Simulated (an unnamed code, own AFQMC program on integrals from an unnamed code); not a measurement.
# CH₄GeN (doublet): quantum Monte Carlo beside coupled cluster at distance Ge1–H5 along a hydrogen transfer = 1.747 Å, cc-pVDZ

Aim: compute CH₄GeN (doublet) with auxiliary-field quantum Monte Carlo on the same integrals as coupled cluster, and set the energies side by side.

The runs use the unnamed code, Gaussian basis, and an in-house AFQMC program on its integrals; all values are calculated; cc-pVDZ, frozen cores.

Plan: PBE (unrestricted); CCSD(T) on UHF; r2SCAN (unrestricted); PBE0 (unrestricted); B3LYP (unrestricted); wB97M-V (unrestricted); B2PLYP (unrestricted); CCSDT(Q) on UHF; CCSD(T) on UHF; CCSD(T) on UHF; PBE (unrestricted); r2SCAN (unrestricted); PBE0 (unrestricted); B3LYP (unrestricted); wB97M-V (unrestricted); B2PLYP (unrestricted); Phaseless AFQMC, CISD trial on UHF; Phaseless AFQMC, single-determinant trial on UHF; CCSD(T) on ROHF; CCSDT(Q) on ROHF; Phaseless AFQMC, CISD trial on ROHF; Phaseless AFQMC, single-determinant trial on ROHF.

**1. The system**

The geometry derives from fragments relaxed apart (PBE0/def2-TZVP) and kept rigid, so it is no stationary point. A hydrogen atom is moved between rigid fragments. No spin-orbit coupling is included. The filled d shell of Ge may be among the frozen orbitals whatever the setting's name suggests; the logs give the count.

7 atoms, charge 0, spin multiplicity 2.

Atoms are counted from 1 here; the program's logs count them from 0.

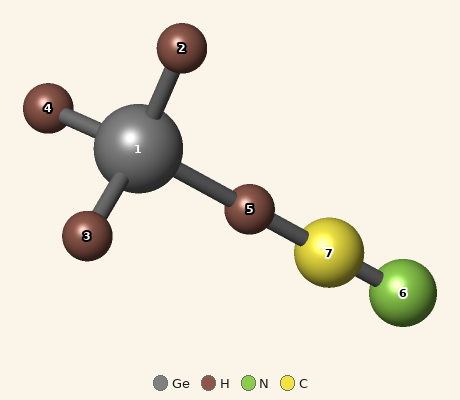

The structure; germanium grey, hydrogen brown, nitrogen green, carbon yellow; atoms are numbered from 1 in the order of the file.

Geometry (Å):

```
atom     x (Å)     y (Å)     z (Å)
 Ge1  -0.91964   0.00000   0.00000
  H2  -1.43109   1.44660   0.00000
  H3  -1.43109  -0.72330   1.25279
  H4  -1.43109  -0.72330  -1.25279
  H5   0.82736   0.00000   0.00000
  N6   3.23744   0.00000   0.00000
  C7   2.07736   0.00000   0.00000
```

**2. PBE (unrestricted)**

The input, in.yaml:

```yaml
crystal:
  periodic: [false, false, false]
  atoms:
    - {symbol: Ge, position_ang: [-0.919644, 0.000000, 0.000000]}
    - {symbol: H, position_ang: [-1.431094, 1.446599, 0.000000]}
    - {symbol: H, position_ang: [-1.431093, -0.723300, 1.252792]}
    - {symbol: H, position_ang: [-1.431094, -0.723299, -1.252792]}
    - {symbol: H, position_ang: [0.827356, 0.000000, 0.000000]}
    - {symbol: N, position_ang: [3.237440, 0.000000, 0.000000]}
    - {symbol: C, position_ang: [2.077356, 0.000000, 0.000000]}
basis:
  gaussian: {orbitals: cc-pVDZ}
magnetization: {spin_polarized: true, initial_magnetization: 1}
hamiltonian: {xc: {name: PBE}}
output: {orbitals: {seedname: orbitals}}
```

Launch:

```bash
dft run in.yaml --threads 1 --pin off --events-out ev --progress --plain --max-ram 8192MiB --backend cpu
```

Output, shortened:

```text
Functional definition: PBE
  name "PBE"
  cite "Perdew, Burke & Ernzerhof, Phys. Rev. Lett. 77, 3865 (1996) doi:10.1103/PhysRevLett.77.3865"
  parent pbe
[...]
985 factors; their error is unknown
[...]
mean field -59094.35674173 eV, -2171.6775546650 hartree, gradient 6.5e-5 eV, S^2 0.752717; 0 other end points of the search recorded, 0 dependent functions left out
reference -59094.35677361 eV, -2171.6775558364 hartree; 25, 24 occupied and 50, 51 virtual orbitals, 985 factors
Total energy: -59094.35677361 eV, -2171.6775558364 hartree
```

Run time: 2 s. Hardware: 1 thread of AMD EPYC 7R13 (Zen 3), shared host; peak memory 1.7 GiB.

From the report: ⟨S²⟩ of the determinant 0.753 (pure doublet: 0.75).

**3. CCSD(T) on UHF**

Edit in.yaml of step 2 so:

```diff
@@ -13,3 +13,2 @@
 magnetization: {spin_polarized: true, initial_magnetization: 1}
-hamiltonian: {xc: {name: PBE}}
-output: {orbitals: {seedname: orbitals}}
+correlation: {method: ccsd_t, electrons: outside_noble_gas, hamiltonian_folder: ham}
```

Launch:

```bash
dft run in.yaml --threads 1 --pin off --events-out ev --progress --plain --max-ram 24576MiB --backend cuda --devices 0, --max-vram 18GiB
```

Output, shortened:

```text
Functional definition: HF
  name "HF"
  cite "Fock, Z. Phys. 61, 126 (1930) doi:10.1007/BF01340294"
  parent pbe
[...]
770 factors; integrals over basis functions are off by at most 9.2e-4 eV
[...]
mean field -59045.11412939 eV, -2169.8679220392 hartree, gradient 2.3e-6 eV, S^2 0.912197; 6 other end points of the search recorded, 0 dependent functions left out
[...]
reference -59045.11412939 eV, -2169.8679220392 hartree; 9, 8 occupied and 50, 51 virtual orbitals, 770 factors
second order -10.16625581 eV of doubles, -0.00000000 eV of singles
cycle   1  -11.41525131 eV  change    6.9e-4 eV  update   1.9e-3
[...]
cycle   7  -11.41598188 eV  change   -2.1e-5 eV  update   1.1e-5
perturbative correction -0.42202057 eV, -0.0155089697 hartree
Total energy: -59056.95213184 eV, -2170.3029606051 hartree
```

Wall time 6.5 s (1 × NVIDIA H100 80GB HBM3 with 1 thread of AMD EPYC 7R13 (Zen 3), shared host); peak host memory 1.7 GiB.

From the report: ⟨S²⟩ of the determinant 0.912 (pure doublet: 0.75); correlation -11.8380 eV; T1 0.036; largest double amplitude 0.07.

This run also writes the integrals to the folder ham.

**4. r2SCAN (unrestricted)**

Edit in.yaml of step 3 so:

```diff
@@ -13,2 +13,2 @@
 magnetization: {spin_polarized: true, initial_magnetization: 1}
-correlation: {method: ccsd_t, electrons: outside_noble_gas, hamiltonian_folder: ham}
+hamiltonian: {xc: {name: r2SCAN}}
```

Launch:

```bash
dft run in.yaml --threads 1 --pin off --events-out ev --progress --plain --max-ram 8192MiB --backend cpu
```

Output, shortened:

```text
Functional definition: r2SCAN
  name "r2SCAN"
  cite "Furness, Kaplan, Ning, Perdew & Sun, J. Phys. Chem. Lett. 11, 8208 (2020) doi:10.1021/acs.jpclett.0c02405"
  cite "Furness, Kaplan, Ning, Perdew & Sun, J. Phys. Chem. Lett. 11, 9248 (2020) doi:10.1021/acs.jpclett.0c03077"
  parent r2scan
[...]
985 factors; their error is unknown
[...]
mean field -59104.40779539 eV, -2172.0469240739 hartree, gradient 4.3e-5 eV, S^2 0.757170; 0 other end points of the search recorded, 0 dependent functions left out
reference -59104.40780534 eV, -2172.0469244398 hartree; 25, 24 occupied and 50, 51 virtual orbitals, 985 factors
Total energy: -59104.40780534 eV, -2172.0469244398 hartree
```

Run time: 4.5 s. Hardware: 1 thread of AMD EPYC 7R13 (Zen 3), shared host; peak memory 1.7 GiB.

From the report: ⟨S²⟩ of the determinant 0.757 (pure doublet: 0.75).

**5. PBE0 (unrestricted)**

Edit in.yaml of step 4 so:

```diff
@@ -13,2 +13,3 @@
 magnetization: {spin_polarized: true, initial_magnetization: 1}
-hamiltonian: {xc: {name: r2SCAN}}
+hamiltonian: {xc: {name: PBE0}}
+output: {orbitals: {seedname: orbitals}}
```

Launched as before.

Output, shortened:

```text
Functional definition: PBE0
  name "PBE0"
  cite "Adamo & Barone, J. Chem. Phys. 110, 6158 (1999) doi:10.1063/1.478522"
  cite "Perdew, Burke & Ernzerhof, Phys. Rev. Lett. 77, 3865 (1996) doi:10.1103/PhysRevLett.77.3865"
  parent pbe
[...]
770 factors; integrals over basis functions are off by at most 9.2e-4 eV
[...]
mean field -59095.88905886 eV, -2171.7338662807 hartree, gradient 6.7e-5 eV, S^2 0.755986; 0 other end points of the search recorded, 0 dependent functions left out
reference -59095.88908274 eV, -2171.7338671583 hartree; 25, 24 occupied and 50, 51 virtual orbitals, 770 factors
Total energy: -59095.88908274 eV, -2171.7338671583 hartree
```

It took 3 s on 1 thread of AMD EPYC 7R13 (Zen 3), shared host; peak memory 1.7 GiB.

From the report: ⟨S²⟩ of the determinant 0.756 (pure doublet: 0.75).

**6. B3LYP (unrestricted)**

Edit in.yaml of step 5 so:

```diff
@@ -13,3 +13,2 @@
 magnetization: {spin_polarized: true, initial_magnetization: 1}
-hamiltonian: {xc: {name: PBE0}}
-output: {orbitals: {seedname: orbitals}}
+hamiltonian: {xc: {name: B3LYP}}
```

Same command.

Output, shortened:

```text
Functional definition: B3LYP
  name "B3LYP"
  cite "Stephens, Devlin, Chabalowski & Frisch, J. Phys. Chem. 98, 11623 (1994) doi:10.1021/j100096a001"
  cite "Becke, Phys. Rev. A 38, 3098 (1988) doi:10.1103/PhysRevA.38.3098"
  cite "Lee, Yang & Parr, Phys. Rev. B 37, 785 (1988) doi:10.1103/PhysRevB.37.785"
  cite "Vosko, Wilk & Nusair, Can. J. Phys. 58, 1200 (1980) doi:10.1139/p80-159"
[...]
770 factors; integrals over basis functions are off by at most 9.2e-4 eV
[...]
mean field -59107.56567687 eV, -2172.1629740780 hartree, gradient 2.3e-5 eV, S^2 0.754343; 0 other end points of the search recorded, 0 dependent functions left out
reference -59107.56590783 eV, -2172.1629825657 hartree; 25, 24 occupied and 50, 51 virtual orbitals, 770 factors
Total energy: -59107.56590783 eV, -2172.1629825657 hartree
```

Run time: 3 s. Hardware: 1 thread of AMD EPYC 7R13 (Zen 3), shared host; peak memory 1.7 GiB.

From the report: ⟨S²⟩ of the determinant 0.754 (pure doublet: 0.75).

**7. wB97M-V (unrestricted)**

Edit in.yaml of step 6 so:

```diff
@@ -13,2 +13,3 @@
 magnetization: {spin_polarized: true, initial_magnetization: 1}
-hamiltonian: {xc: {name: B3LYP}}
+hamiltonian: {xc: {name: wB97M-V}}
+output: {orbitals: {seedname: orbitals}}
```

Launched as before.

Output, shortened:

```text
Functional definition: wB97M-V
  name "wB97M-V"
  cite "Mardirossian & Head-Gordon, J. Chem. Phys. 144, 214110 (2016) doi:10.1063/1.4952647"
  cite "Becke, J. Chem. Phys. 107, 8554 (1997) doi:10.1063/1.475007"
  cite "Vydrov & Van Voorhis, J. Chem. Phys. 133, 244103 (2010) doi:10.1063/1.3521275"
  # Of w^i u^j: cxij and so on, Table III.
[...]
  gx(w, u) = 1 - cx + cx01*u + cx10*w
[...]
770 factors; integrals over basis functions are off by at most 9.2e-4 eV
228 factors; integrals over basis functions are off by at most 8.2e-6 eV
[...]
mean field -59101.72933246 eV, -2171.9484923768 hartree, gradient 7.0e-5 eV, S^2 0.754233; 0 other end points of the search recorded, 0 dependent functions left out
reference -59101.72936977 eV, -2171.9484937482 hartree; 25, 24 occupied and 50, 51 virtual orbitals, 770 factors
Total energy: -59101.72936977 eV, -2171.9484937482 hartree
```

It took 10 s on 1 thread of AMD EPYC 7R13 (Zen 3), shared host; peak memory 1.7 GiB.

From the report: ⟨S²⟩ of the determinant 0.754 (pure doublet: 0.75).

**8. B2PLYP (unrestricted)**

Edit in.yaml of step 7 so:

```diff
@@ -13,3 +13,3 @@
 magnetization: {spin_polarized: true, initial_magnetization: 1}
-hamiltonian: {xc: {name: wB97M-V}}
-output: {orbitals: {seedname: orbitals}}
+hamiltonian: {xc: {name: B2PLYP}}
+correlation: {electrons: outside_noble_gas}
```

Same command.

Output, shortened:

```text
Functional definition: B2PLYP
  name "B2PLYP"
  cite "Grimme, J. Chem. Phys. 124, 034108 (2006) doi:10.1063/1.2148954"
  cite "Becke, Phys. Rev. A 38, 3098 (1988) doi:10.1103/PhysRevA.38.3098"
  cite "Lee, Yang & Parr, Phys. Rev. B 37, 785 (1988) doi:10.1103/PhysRevB.37.785"
[...]
770 factors; integrals over basis functions are off by at most 9.2e-4 eV
[...]
mean field -59088.51080426 eV, -2171.4627204254 hartree, gradient 8.0e-6 eV, S^2 0.764668; 0 other end points of the search recorded, 0 dependent functions left out
16 core orbitals not correlated: weight in the atoms' cores, before any rotation towards them, 0.999 or more for the frozen orbitals, at most 0.001 for the correlated occupied ones
reference -59088.51095170 eV, -2171.4627258436 hartree; 9, 8 occupied and 50, 51 virtual orbitals, 770 factors
second order -13.39776392 eV of doubles, -0.00000000 eV of singles
Total energy: -59092.12834796 eV, -2171.5956627042 hartree
```

Run time: 3.5 s. Hardware: 1 thread of AMD EPYC 7R13 (Zen 3), shared host; peak memory 1.7 GiB.

From the report: ⟨S²⟩ of the determinant 0.765 (pure doublet: 0.75).

**9. CCSDT(Q) on UHF**

Edit in.yaml of step 8 so:

```diff
@@ -13,3 +13,2 @@
 magnetization: {spin_polarized: true, initial_magnetization: 1}
-hamiltonian: {xc: {name: B2PLYP}}
-correlation: {electrons: outside_noble_gas}
+correlation: {method: ccsdt_q, electrons: outside_noble_gas}
```

Launch:

```bash
dft run in.yaml --threads 1 --pin off --events-out ev --progress --plain --max-ram 24576MiB --backend cuda --devices 0, --max-vram 18GiB
```

Output, shortened:

```text
Functional definition: HF
  name "HF"
  cite "Fock, Z. Phys. 61, 126 (1930) doi:10.1007/BF01340294"
  parent pbe
[...]
1429 factors; integrals over basis functions are off by at most 2.1e-7 eV
[...]
mean field -59045.11426701 eV, -2169.8679270966 hartree, gradient 2.4e-6 eV, S^2 0.912196; 6 other end points of the search recorded, 0 dependent functions left out
[...]
reference -59045.11426701 eV, -2169.8679270966 hartree; 9, 8 occupied and 50, 51 virtual orbitals, 1429 factors
second order -10.16629410 eV of doubles, -0.00000000 eV of singles
cycle   1  -10.65227235 eV  change   -4.9e-1 eV  update   1.2e-1
[...]
cycle  19  -11.87452090 eV  change   -1.1e-6 eV  update   1.1e-6
perturbative correction -0.04576087 eV, -0.0016816809 hartree
Total energy: -59057.03454878 eV, -2170.3059893718 hartree
```

It took 25 s on 1 × NVIDIA H100 80GB HBM3 with 1 thread of AMD EPYC 7R13 (Zen 3), shared host; peak host memory 1.7 GiB.

From the report: ⟨S²⟩ of the determinant 0.912 (pure doublet: 0.75); correlation -11.9203 eV; T1 0.037; largest double amplitude 0.08.

**10. CCSD(T) on UHF**

Edit in.yaml of step 9 so:

```diff
@@ -11,4 +11,4 @@
 basis:
-  gaussian: {orbitals: cc-pVDZ}
+  gaussian: {orbitals: def2-TZVPP}
 magnetization: {spin_polarized: true, initial_magnetization: 1}
-correlation: {method: ccsdt_q, electrons: outside_noble_gas}
+correlation: {method: ccsd_t, electrons: outside_noble_gas}
```

The command is unchanged.

Output, shortened:

```text
Functional definition: HF
  name "HF"
  cite "Fock, Z. Phys. 61, 126 (1930) doi:10.1007/BF01340294"
  parent pbe
[...]
1013 factors; integrals over basis functions are off by at most 1.6e-3 eV
[...]
mean field -59046.80818404 eV, -2169.9301773993 hartree, gradient 2.6e-6 eV, S^2 0.914986; 2 other end points of the search recorded, 0 dependent functions left out
16 core orbitals not correlated: weight in the atoms' cores, before any rotation towards them, 0.999 or more for the frozen orbitals, at most 0.000 for the correlated occupied ones
reference -59046.80818404 eV, -2169.9301773993 hartree; 9, 8 occupied and 141, 142 virtual orbitals, 1013 factors
second order -12.41048450 eV of doubles, -0.00000000 eV of singles
cycle   1  -12.71218544 eV  change   -3.0e-1 eV  update   1.1e-1
[...]
cycle  11  -13.51141508 eV  change   -4.7e-6 eV  update   1.7e-5
perturbative correction -0.62831553 eV, -0.0230901697 hartree
Total energy: -59060.94791464 eV, -2170.4498029147 hartree
```

It took 6 s on 1 × NVIDIA H100 80GB HBM3 with 1 thread of AMD EPYC 7R13 (Zen 3), shared host; peak host memory 1.7 GiB.

From the report: ⟨S²⟩ of the determinant 0.915 (pure doublet: 0.75); correlation -14.1397 eV; T1 0.036; largest double amplitude 0.04.

**11. CCSD(T) on UHF**

Edit in.yaml of step 10 so:

```diff
@@ -11,3 +11,3 @@
 basis:
-  gaussian: {orbitals: def2-TZVPP}
+  gaussian: {orbitals: "def2-QZVPP.json"}
 magnetization: {spin_polarized: true, initial_magnetization: 1}
```

The command is unchanged.

Output, shortened:

```text
Functional definition: HF
  name "HF"
  cite "Fock, Z. Phys. 61, 126 (1930) doi:10.1007/BF01340294"
  parent pbe
[...]
2013 factors; integrals over basis functions are off by at most 1.1e-3 eV
[...]
mean field -59048.06377573 eV, -2169.9763195429 hartree, gradient 2.6e-6 eV, S^2 0.915163; 3 other end points of the search recorded, 0 dependent functions left out
16 core orbitals not correlated: weight in the atoms' cores, before any rotation towards them, 0.999 or more for the frozen orbitals, at most 0.000 for the correlated occupied ones
reference -59048.06377573 eV, -2169.9763195429 hartree; 9, 8 occupied and 298, 299 virtual orbitals, 2013 factors
second order -13.22210922 eV of doubles, -0.00000000 eV of singles
cycle   1  -13.35636034 eV  change   -1.3e-1 eV  update   1.2e-1
[...]
cycle  11  -14.16904126 eV  change   -1.6e-6 eV  update   1.7e-5
perturbative correction -0.68745972 eV, -0.0252636787 hartree
Total energy: -59062.92027671 eV, -2170.5222858838 hartree
```

Run time: 22 s. Hardware: 1 × NVIDIA H100 80GB HBM3 with 1 thread of AMD EPYC 7R13 (Zen 3), shared host; peak host memory 1.7 GiB.

From the report: ⟨S²⟩ of the determinant 0.915 (pure doublet: 0.75); correlation -14.8565 eV; T1 0.036; largest double amplitude 0.03.

**12. PBE (unrestricted)**

Edit in.yaml of step 11 so:

```diff
@@ -11,4 +11,5 @@
 basis:
-  gaussian: {orbitals: "def2-QZVPP.json"}
+  gaussian: {orbitals: def2-TZVP}
 magnetization: {spin_polarized: true, initial_magnetization: 1}
-correlation: {method: ccsd_t, electrons: outside_noble_gas}
+hamiltonian: {xc: {name: PBE}}
+output: {orbitals: {seedname: orbitals}}
```

Launched as before.

Output, shortened:

```text
Functional definition: PBE
  name "PBE"
  cite "Perdew, Burke & Ernzerhof, Phys. Rev. Lett. 77, 3865 (1996) doi:10.1103/PhysRevLett.77.3865"
  parent pbe
[...]
869 factors; their error is unknown
[...]
mean field -59096.13432288 eV, -2171.7428795674 hartree, gradient 6.3e-5 eV, S^2 0.753158; 0 other end points of the search recorded, 0 dependent functions left out
reference -59096.13436060 eV, -2171.7428809535 hartree; 25, 24 occupied and 109, 110 virtual orbitals, 869 factors
Total energy: -59096.13436060 eV, -2171.7428809535 hartree
```

It took 2.3 s on 1 × NVIDIA H100 80GB HBM3 with 1 thread of AMD EPYC 7R13 (Zen 3), shared host; peak host memory 1.7 GiB.

From the report: ⟨S²⟩ of the determinant 0.753 (pure doublet: 0.75).

**13. r2SCAN (unrestricted)**

Edit in.yaml of step 12 so:

```diff
@@ -13,3 +13,2 @@
 magnetization: {spin_polarized: true, initial_magnetization: 1}
-hamiltonian: {xc: {name: PBE}}
-output: {orbitals: {seedname: orbitals}}
+hamiltonian: {xc: {name: r2SCAN}}
```

Same command.

Output, shortened:

```text
Functional definition: r2SCAN
  name "r2SCAN"
  cite "Furness, Kaplan, Ning, Perdew & Sun, J. Phys. Chem. Lett. 11, 8208 (2020) doi:10.1021/acs.jpclett.0c02405"
  cite "Furness, Kaplan, Ning, Perdew & Sun, J. Phys. Chem. Lett. 11, 9248 (2020) doi:10.1021/acs.jpclett.0c03077"
  parent r2scan
[...]
869 factors; their error is unknown
[...]
mean field -59106.16496970 eV, -2172.1114990388 hartree, gradient 5.9e-5 eV, S^2 0.758206; 0 other end points of the search recorded, 0 dependent functions left out
reference -59106.16498209 eV, -2172.1114994943 hartree; 25, 24 occupied and 109, 110 virtual orbitals, 869 factors
Total energy: -59106.16498209 eV, -2172.1114994943 hartree
```

Run time: 2.9 s. Hardware: 1 × NVIDIA H100 80GB HBM3 with 1 thread of AMD EPYC 7R13 (Zen 3), shared host; peak host memory 1.7 GiB.

From the report: ⟨S²⟩ of the determinant 0.758 (pure doublet: 0.75).

**14. PBE0 (unrestricted)**

Edit in.yaml of step 13 so:

```diff
@@ -13,2 +13,3 @@
 magnetization: {spin_polarized: true, initial_magnetization: 1}
-hamiltonian: {xc: {name: r2SCAN}}
+hamiltonian: {xc: {name: PBE0}}
+output: {orbitals: {seedname: orbitals}}
```

Launched as before.

Output, shortened:

```text
Functional definition: PBE0
  name "PBE0"
  cite "Adamo & Barone, J. Chem. Phys. 110, 6158 (1999) doi:10.1063/1.478522"
  cite "Perdew, Burke & Ernzerhof, Phys. Rev. Lett. 77, 3865 (1996) doi:10.1103/PhysRevLett.77.3865"
  parent pbe
[...]
912 factors; their error is unknown
[...]
mean field -59097.54712627 eV, -2171.7947991344 hartree, gradient 3.2e-5 eV, S^2 0.756547; 0 other end points of the search recorded, 0 dependent functions left out
reference -59097.54715470 eV, -2171.7948001789 hartree; 25, 24 occupied and 109, 110 virtual orbitals, 912 factors
Total energy: -59097.54715470 eV, -2171.7948001789 hartree
```

Run time: 5.5 s. Hardware: 1 × NVIDIA H100 80GB HBM3 with 1 thread of AMD EPYC 7R13 (Zen 3), shared host; peak host memory 1.7 GiB.

From the report: ⟨S²⟩ of the determinant 0.757 (pure doublet: 0.75).

**15. B3LYP (unrestricted)**

Edit in.yaml of step 14 so:

```diff
@@ -13,3 +13,2 @@
 magnetization: {spin_polarized: true, initial_magnetization: 1}
-hamiltonian: {xc: {name: PBE0}}
-output: {orbitals: {seedname: orbitals}}
+hamiltonian: {xc: {name: B3LYP}}
```

Launched as before.

Output, shortened:

```text
Functional definition: B3LYP
  name "B3LYP"
  cite "Stephens, Devlin, Chabalowski & Frisch, J. Phys. Chem. 98, 11623 (1994) doi:10.1021/j100096a001"
  cite "Becke, Phys. Rev. A 38, 3098 (1988) doi:10.1103/PhysRevA.38.3098"
  cite "Lee, Yang & Parr, Phys. Rev. B 37, 785 (1988) doi:10.1103/PhysRevB.37.785"
  cite "Vosko, Wilk & Nusair, Can. J. Phys. 58, 1200 (1980) doi:10.1139/p80-159"
[...]
900 factors; their error is unknown
[...]
mean field -59109.40166343 eV, -2172.2304453396 hartree, gradient 2.5e-5 eV, S^2 0.754666; 0 other end points of the search recorded, 0 dependent functions left out
reference -59109.40191463 eV, -2172.2304545710 hartree; 25, 24 occupied and 109, 110 virtual orbitals, 900 factors
Total energy: -59109.40191463 eV, -2172.2304545710 hartree
```

Wall time 5 s (1 × NVIDIA H100 80GB HBM3 with 1 thread of AMD EPYC 7R13 (Zen 3), shared host); peak host memory 1.7 GiB.

From the report: ⟨S²⟩ of the determinant 0.755 (pure doublet: 0.75).

**16. wB97M-V (unrestricted)**

Edit in.yaml of step 15 so:

```diff
@@ -13,2 +13,3 @@
 magnetization: {spin_polarized: true, initial_magnetization: 1}
-hamiltonian: {xc: {name: B3LYP}}
+hamiltonian: {xc: {name: wB97M-V}}
+output: {orbitals: {seedname: orbitals}}
```

Launched as before.

Output, shortened:

```text
Functional definition: wB97M-V
  name "wB97M-V"
  cite "Mardirossian & Head-Gordon, J. Chem. Phys. 144, 214110 (2016) doi:10.1063/1.4952647"
  cite "Becke, J. Chem. Phys. 107, 8554 (1997) doi:10.1063/1.475007"
  cite "Vydrov & Van Voorhis, J. Chem. Phys. 133, 244103 (2010) doi:10.1063/1.3521275"
  # Of w^i u^j: cxij and so on, Table III.
[...]
  gx(w, u) = 1 - cx + cx01*u + cx10*w
[...]
      + integral(e_c_pw_mod_opposite_spin*gos(b97_w_opposite, b97_u_opposite)) + vv10(b, c)
897 factors; their error is unknown
217 factors; integrals over basis functions are off by at most 4.2e-5 eV
[...]
mean field -59103.48254083 eV, -2172.0129215960 hartree, gradient 6.3e-5 eV, S^2 0.754386; 0 other end points of the search recorded, 0 dependent functions left out
reference -59103.48258435 eV, -2172.0129231954 hartree; 25, 24 occupied and 109, 110 virtual orbitals, 897 factors
Total energy: -59103.48258435 eV, -2172.0129231954 hartree
```

Run time: 7 s. Hardware: 1 × NVIDIA H100 80GB HBM3 with 1 thread of AMD EPYC 7R13 (Zen 3), shared host; peak host memory 1.7 GiB.

From the report: ⟨S²⟩ of the determinant 0.754 (pure doublet: 0.75).

(Part 1 of 2 ends here.)
